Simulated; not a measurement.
**Run report: MnF$_{2}$, geometry relaxation (part 1 of 2)**

The run: geometry relaxation of MnF$_{2}$ (P4₂/mnm, 6 atoms in the cell). Method and program: DFT, PBE, plane-wave PAW, default files, scalar-relativistic, spin-polarised.

The structure derives from an entry of the Crystallography Open Database. It belongs to a series of runs on one base structure; here: ions relaxed at fixed cell. Figures and captions count atoms from 1; the log counts them from 0 in places.

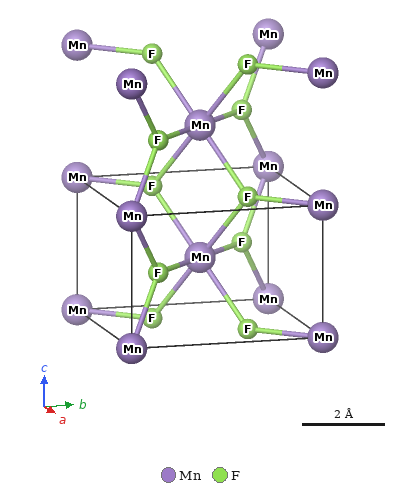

The structure as given in the input (ball-and-stick view of the cell of the calculation, repeated 1 × 1 × 2, seen slightly off an axis). Near neighbours in the crystal (not all of them lie inside the picture): Mn has 6 F at 2.10 to 2.13 Å; F has 3 Mn at 2.10 to 2.13 Å.

Key numbers:

- outcome: converged
- space group (tolerance 0.01 Å): P4₂/mnm (136)
- electrons treated: 58
- free energy: −11033.9548 eV
- Fermi energy: 7.937 eV
- gap on the k-point mesh: 1.09 eV
- net moment of the cell: 10.00 μB
- integrated absolute moment: 10.00 μB
- pressure: 3.66 GPa
- final volume: 78.64 Å³
- field gradient V_zz (10²¹ V/m²): Mn 2.58, Mn 2.58, F −6.17, F −6.17, F −6.17, F −6.17
- largest force (length of the vector) at the end: under 0.001 eV/Å
- final cell: a = 4.874 Å, b = 4.874 Å, c = 3.311 Å, α = 90.00°, β = 90.00°, γ = 90.00°
- hardware: 1 thread of Arm Neoverse V2, 24 GiB of memory available, shared host
- wall time: 25 s
- peak memory: 0.46 GiB

Notes:

The electronic state found may not be the lowest one. The program warns: another magnetic order may lie lower; the SCF threshold is looser than advised for the printed stress. Semilocal DFT without U tends to delocalise the d electrons of such compounds and to underestimate the gap.

The input:
```yaml
crystal:
  lattice:
    - [4.8738, 0.0, 0.0]
    - [0.0, 4.8738, 0.0]
    - [0.0, 0.0, 3.3107]
  atoms:
    - { symbol: Mn, position: [0.0, 0.0, 0.0], spin: 5.0 }
    - { symbol: Mn, position: [0.5, 0.5, 0.5], spin: 5.0 }
    - { symbol: F, position: [0.3053, 0.3053, 0.0] }
    - { symbol: F, position: [0.1947, 0.8053, 0.5] }
    - { symbol: F, position: [0.6947, 0.6947, 0.0] }
    - { symbol: F, position: [0.8053, 0.1947, 0.5] }
magnetization:
  spin_polarized: true
kpoints:
  mp_grid: { grid: [5, 5, 7] }
scf:
  occupations: { method: fermi_dirac, width: 0.02 }
hamiltonian:
  xc: pbe
  pseudopotentials: { kind: paw }
output:
  forces: true
  stress: true
  populations: true
  efg: { quadrupole_moments_barn: { Mn: 0.33 }, contact_densities: true }
relax:
  f_tol: 0.02
  max_steps: 60
```

Launched with:
```bash
dft run input.yaml --threads 1 --pin off --max-ram 3072MiB --backend cpu --events-out ev --progress --plain --runs-dir out
```

Output:
```
Warning: output.stress: scf.convergence.dr2_threshold = 1e-7 eV (the SCF's general default) is looser than the 6e-10 eV advised for a printed stress (1e-10 eV for each atom of the cell: 6). What an SCF threshold leaves in a stress goes as its square root, and in the free energy as the threshold itself, and one threshold admits the most on a small cell: of the crystals measured, under no hybrid functional and no lock of the moments, on runs that ended without the residual-converged pass, on stresses that held no estimate of that error, the worst erred by over 100 MPa in a component at 1e-7 eV an atom and by under 5 at 1e-10. Every solve of this run answers to scf.convergence.dr2_threshold, and the tensor of one is reported: a single SCF on the reported geometry and on this run's grids (its basis.xc_grid and basis.ecutrho_ratio typed), with scf.convergence.dr2_threshold at 6e-10 eV or tighter, prints it and tightens no other solve. Else set scf.convergence.dr2_threshold to 6e-10 eV or tighter. The threshold is an SCF's pass mark: one that does not reach it within its budget of iterations ends unconverged, or closes short of it on a stop that the run arms, and scf.convergence.dr2_threshold's page says what that costs each kind of run
Engine: dft, aarch64-unknown-linux-gnu
Pseudopotentials: kind: paw
Pseudopotential: Mn, paw, valence charge 15, recommended cutoff 420 eV (normal), Mn.paw
Pseudopotential: F, paw, valence charge 7, recommended cutoff 420 eV (normal), F.paw
Functional definition: PBE
  parameter kappa = 0.804
  parameter beta = 0.06672455060314922
  exchange = pbe_x(kappa = kappa, mu = beta*pi^2/3)
  correlation = pbe_c(beta = beta)
Crystal: 6 atoms, lattice volume = 78.642 Å³
Basis set: ecut = 420 eV, 1519 PW (Γ), exchange–correlation on 72×72×48 points (8 copies of the dense FFT grid, shifted against one another)
Bands: 41, of which v1, the nominal top of the filled ones, is band 29 counted from 1 (28 counted from 0)
Symmetry: 16 space group operations
Space group: P42/mnm (ITA 136), of the structure as read, at distance tolerance 4.3e-5 Å
Magnetic group: BNS 136.495 (UNI 1155), of the structure as read, at distance tolerance 4.3e-5 Å
k-points: 24 of 175
Non-local potential: Mn, projectors of the file, l = 0: 3, l = 1: 2, l = 2: 3, l = 3: 1
Non-local potential: F, projectors of the file, l = 0: 2, l = 1: 2, l = 2: 1
PAW form: soft (Blöchl's): semilocal exchange-correlation on the pseudo side does not see the compensation charge
PAW one-centre angular grid: Mn, 590 points (default); XC on 64 Gauss nodes
PAW one-centre angular grid: F, 110 points (default); XC on 64 Gauss nodes
Initial density: superposition of atomic densities (chi_scale 0.1, normalization cell, long waves kept (reshape's long-wave potential 0.01 eV rms))
Starting moments: Σ|m| = 10 μB on 2 of 6 sites
Initial wavefunctions: pseudopotential atomic-orbital guess
Functional: x = pbe(κ = 0.804, μ = 0.2195149727645171), c = pbe(β = 0.06672455060314922)
SCF iter   1: F=—  HF=-11045.473518 eV  |F-HF|=—  |Δ(HF+E_count)|=         —  Δρ=1.74e-1 (↑1.41e-1 ↓1.74e-1)  dr2=6.62e1  dr2_m=8.86e-1  M=9.983 μB ∫|m|=9.983 μB  β_m=0.30  ethr=3.10e-3  ⟨swp⟩=5.9  Hψ=7342  notcnv=0
Mixer restart at iter 1: flushing history
preconditioner: auto → Resta (q_TF=auto, 2.593 Å⁻¹)  ε∞=5.4  [insulator: Δε(μ)=0.064 eV  Ē_g=12.899 eV  σ=0.020 eV  W_gap=0.65  n_scr=22 (ndim 8)  ℏωp=27.1 eV  f_vac=0.063  D(μ)=0.78/eV (n_scr^D=4)  ε∞_Penn≈5.4]
spin=Collinear: Resta preconditioning applied to the charge; magnetization (m = ρ↑ − ρ↓) channel mixes plain (no charge-response kernel on spin).
SCF iter   2: F=—  HF=-11035.963614 eV  |F-HF|=—  |Δ(HF+E_count)|=    9.51e0  Δρ=5.43e-2 (↑5.43e-2 ↓3.27e-2)  dr2=6.66e0  dr2_m=1.73e-1  M=10.000 μB ∫|m|=10.000 μB  β_m=0.35  ethr=3.10e-3  ⟨swp⟩=3.5  Hψ=4670  notcnv=0  defer=217
SCF iter   3: F=—  HF=-11034.497260 eV  |F-HF|=—  |Δ(HF+E_count)|=    1.47e0  Δρ=2.32e-2 (↑2.32e-2 ↓1.64e-2)  dr2=1.62e0  dr2_m=1.91e-2  M=10.000 μB ∫|m|=10.000 μB  β_m=0.56  ethr=3.10e-3  ⟨swp⟩=2.6  Hψ=3257  notcnv=0  defer=216
SCF iter   4: F=—  HF=-11033.908502 eV  |F-HF|=—  |Δ(HF+E_count)|=   5.89e-1  Δρ=8.80e-3 (↑8.80e-3 ↓7.17e-3)  dr2=1.19e-1  dr2_m=4.29e-3  M=10.000 μB ∫|m|=10.001 μB  β_m=0.70  ethr=2.79e-3  ⟨swp⟩=2.9  Hψ=3391  notcnv=0  defer=207
SCF iter   5: F=—  HF=-11033.944404 eV  |F-HF|=—  |Δ(HF+E_count)|=         —  Δρ=2.99e-3 (↑2.92e-3 ↓2.99e-3)  dr2=1.76e-2  dr2_m=8.43e-4  M=10.000 μB ∫|m|=10.001 μB  β_m=0.70  ethr=2.05e-4  ⟨swp⟩=3.2  Hψ=3776  notcnv=0  defer=199
Mixer restart at iter 5: flushing history
SCF iter   6: F=—  HF=-11033.950672 eV  |F-HF|=—  |Δ(HF+E_count)|=   6.27e-3  Δρ=1.30e-3 (↑1.12e-3 ↓1.30e-3)  dr2=4.66e-3  dr2_m=3.63e-4  M=10.000 μB ∫|m|=10.001 μB  β_m=0.85  ethr=3.03e-5  ⟨swp⟩=2.1  Hψ=2590  notcnv=0  defer=199
SCF iter   7: F=—  HF=-11033.954078 eV  |F-HF|=—  |Δ(HF+E_count)|=   3.41e-3  Δρ=1.07e-3 (↑1.07e-3 ↓4.90e-4)  dr2=1.25e-3  dr2_m=9.50e-5  M=10.000 μB ∫|m|=10.001 μB  β_m=0.76  ethr=8.04e-6  ⟨swp⟩=2.0  Hψ=3354  notcnv=0  defer=199
SCF iter   8: F=—  HF=-11033.954150 eV  |F-HF|=—  |Δ(HF+E_count)|=   7.13e-5  Δρ=2.08e-4 (↑1.83e-4 ↓2.08e-4)  dr2=1.47e-4  dr2_m=1.01e-6  M=10.000 μB ∫|m|=10.001 μB  β_m=0.88  ethr=2.15e-6  ⟨swp⟩=2.0  Hψ=3643  notcnv=0  defer=199
SCF iter   9: F=—  HF=-11033.954313 eV  |F-HF|=—  |Δ(HF+E_count)|=   1.64e-4  Δρ=1.30e-4 (↑1.30e-4 ↓1.03e-4)  dr2=2.14e-5  dr2_m=6.67e-7  M=10.000 μB ∫|m|=10.001 μB  β_m=0.79  ethr=2.53e-7  ⟨swp⟩=2.0  Hψ=3078  notcnv=0  defer=199
SCF iter  10: F=-11033.954316 eV  HF=-11033.954314 eV  |F-HF|=1.06e-6  |Δ(HF+E_count)|=   1.27e-6  Δρ=4.13e-5 (↑4.13e-5 ↓1.48e-5)  dr2=1.28e-6  dr2_m=2.18e-7  M=10.000 μB ∫|m|=10.001 μB  ethr=1.72e-8  ⟨swp⟩=2.0  Hψ=6093  notcnv=0
SCF 1 converged in 10 iterations: F = -11033.954316 eV  dr2 = 1.28e-6
  greatest PAW one-centre occupation: 1.005 electrons in one spin orbital (limit 2), on the Mn atom at site 1 (counted from 0), in its partial waves of l = 1
relax step   1: F+E_penalty+E_count = -11033.95431551 eV  Δ(F+E_penalty+E_count) = +0.000e0 eV  max|allowed force component| = 2.928e-2 eV/Å  Δτ_max = 0.0000 Å  (10 SCF iters, dr2 threshold 1.00e-5 eV, accepted)
Initial density: handed on by an earlier stage of this run
Starting moments: Σ|m| = 10 μB on 2 of 6 sites; this step starts from the density that it was given
Initial wavefunctions: those handed on with the density
iter 1 solved again at ethr=2.20e-8 eV; its pass at ethr=3.10e-3 eV (dr2=1.27e-5 eV) is discarded
SCF iter   1: F=—  HF=-11033.954549 eV  |F-HF|=—  |Δ(HF+E_count)|=         —  Δρ=1.61e-4 (↑1.12e-4 ↓1.61e-4)  dr2=1.35e-5  dr2_m=2.03e-6  M=10.000 μB ∫|m|=10.001 μB  β_m=0.65  ethr=2.20e-8  ⟨swp⟩=2.0  Hψ=6115  notcnv=0  defer=197
preconditioner: auto → Resta (q_TF=auto, 2.593 Å⁻¹)  ε∞=4.5  [insulator: Δε(μ)=1.101 eV  Ē_g=14.583 eV  σ=0.020 eV  W_gap=1.00  n_scr=22 (ndim 8)  ℏωp=27.1 eV  f_vac=0.163  D(μ)=0.00/eV (n_scr^D=0)  ε∞_Penn≈4.5]
spin=Collinear: Resta preconditioning applied to the charge; magnetization (m = ρ↑ − ρ↓) channel mixes plain (no charge-response kernel on spin).
SCF iter   2: F=—  HF=-11033.954551 eV  |F-HF|=—  |Δ(HF+E_count)|=   2.21e-6  Δρ=5.89e-5 (↑4.05e-5 ↓5.89e-5)  dr2=1.51e-6  dr2_m=3.29e-7  M=10.000 μB ∫|m|=10.001 μB  β_m=0.63  ethr=2.20e-8  ⟨swp⟩=2.0  Hψ=2549  notcnv=0  defer=197
SCF iter   3: F=—  HF=-11033.954552 eV  |F-HF|=—  |Δ(HF+E_count)|=   1.53e-6  Δρ=1.05e-5 (↑1.05e-5 ↓9.48e-6)  dr2=1.07e-7  dr2_m=1.71e-8  M=10.000 μB ∫|m|=10.001 μB  β_m=0.71  ethr=2.61e-9  ⟨swp⟩=2.0  Hψ=2823  notcnv=0  defer=197
SCF iter   4: F=-11033.954553 eV  HF=-11033.954553 eV  |F-HF|=2.71e-8  |Δ(HF+E_count)|=   1.79e-7  Δρ=3.71e-6 (↑3.71e-6 ↓3.68e-6)  dr2=2.07e-8  dr2_m=4.63e-9  M=10.000 μB ∫|m|=10.001 μB  ethr=1.72e-10  ⟨swp⟩=2.1  Hψ=6314  notcnv=0
SCF 2 converged in 4 iterations: F = -11033.954553 eV  dr2 = 2.07e-8
relax step   2: F+E_penalty+E_count = -11033.95455255 eV  Δ(F+E_penalty+E_count) = -2.370e-4 eV  max|allowed force component| = 2.137e-2 eV/Å  Δτ_max = 0.0017 Å  (4 SCF iters, accepted)
SCF iter   1: F=—  HF=-11033.954805 eV  |F-HF|=—  |Δ(HF+E_count)|=         —  Δρ=4.32e-4 (↑2.83e-4 ↓4.32e-4)  dr2=8.86e-5  dr2_m=1.27e-5  M=10.000 μB ∫|m|=10.001 μB  β_m=0.65  ethr=1.70e-6  ⟨swp⟩=3.0  Hψ=4204  notcnv=0  defer=197
preconditioner: auto → Resta (q_TF=auto, 2.593 Å⁻¹)  ε∞=4.5  [insulator: Δε(μ)=1.088 eV  Ē_g=14.582 eV  σ=0.020 eV  W_gap=1.00  n_scr=22 (ndim 8)  ℏωp=27.1 eV  f_vac=0.163  D(μ)=0.00/eV (n_scr^D=0)  ε∞_Penn≈4.5]
spin=Collinear: Resta preconditioning applied to the charge; magnetization (m = ρ↑ − ρ↓) channel mixes plain (no charge-response kernel on spin).
SCF iter   2: F=—  HF=-11033.954819 eV  |F-HF|=—  |Δ(HF+E_count)|=   1.41e-5  Δρ=1.58e-4 (↑1.06e-4 ↓1.58e-4)  dr2=9.01e-6  dr2_m=2.41e-6  M=10.000 μB ∫|m|=10.001 μB  β_m=0.64  ethr=1.53e-7  ⟨swp⟩=2.1  Hψ=2816  notcnv=0  defer=197
SCF iter   3: F=—  HF=-11033.954825 eV  |F-HF|=—  |Δ(HF+E_count)|=   6.21e-6  Δρ=2.29e-5 (↑2.29e-5 ↓1.81e-5)  dr2=2.29e-7  dr2_m=9.10e-8  M=10.000 μB ∫|m|=10.001 μB  β_m=0.82  ethr=1.55e-8  ⟨swp⟩=2.1  Hψ=2880  notcnv=0  defer=197
SCF iter   4: F=-11033.954825 eV  HF=-11033.954825 eV  |F-HF|=1.06e-8  |Δ(HF+E_count)|=   2.79e-7  Δρ=4.34e-6 (↑3.92e-6 ↓4.34e-6)  dr2=2.58e-8  dr2_m=1.92e-9  M=10.000 μB ∫|m|=10.001 μB  ethr=1.72e-10  ⟨swp⟩=2.2  Hψ=6277  notcnv=0
SCF 3 converged in 4 iterations: F = -11033.954825 eV  dr2 = 2.58e-8
  greatest PAW one-centre occupation: 1.005 electrons in one spin orbital (limit 2), on the Mn atom at site 0 (counted from 0), in its partial waves of l = 1
relax step   3: F+E_penalty+E_count = -11033.95482516 eV  Δ(F+E_penalty+E_count) = -2.726e-4 eV  max|allowed force component| = 2.321e-4 eV/Å  Δτ_max = 0.0045 Å  (4 SCF iters, accepted)
```

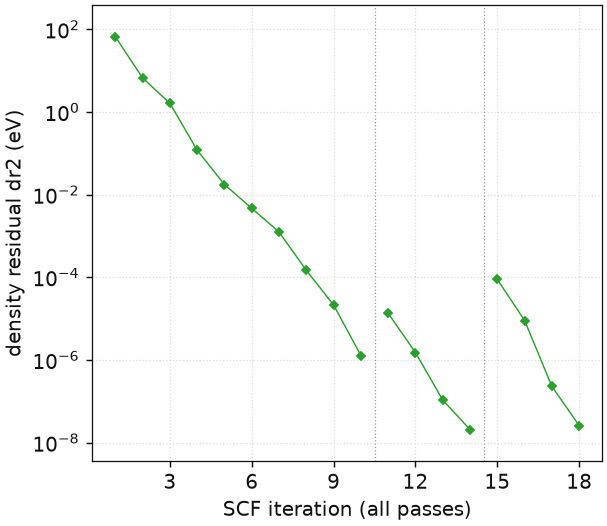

Convergence of the self-consistent field: density residual dr2 against the SCF iteration. The dotted lines part the SCF passes of the relaxation: geometry steps, rejected trials and re-solves on a re-selected basis. The passes take 10, 4 and 4 iterations.

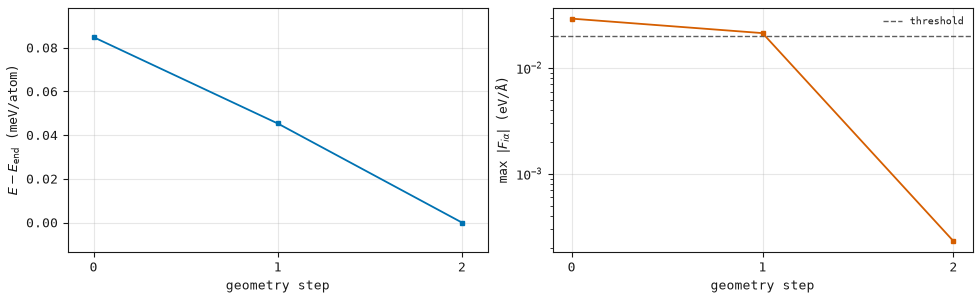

Progress of the relaxation, step by step (the first geometry is step 0 here and step 1 in the log). After 2 geometry steps the energy has fallen by 0.1 meV per atom. The largest force component goes from 0.029 to 0.00023 eV/Å. The largest moves, 0.006 Å, are those of F3, F4, F5 and F6. Mn stays in place. The cell stays as it was. Among the contacts that change: Mn1–F3 2.104 → 2.098 Å. The space group stays P4_2/mnm (No. 136). (Atoms are counted from 1 in the order of the input.)
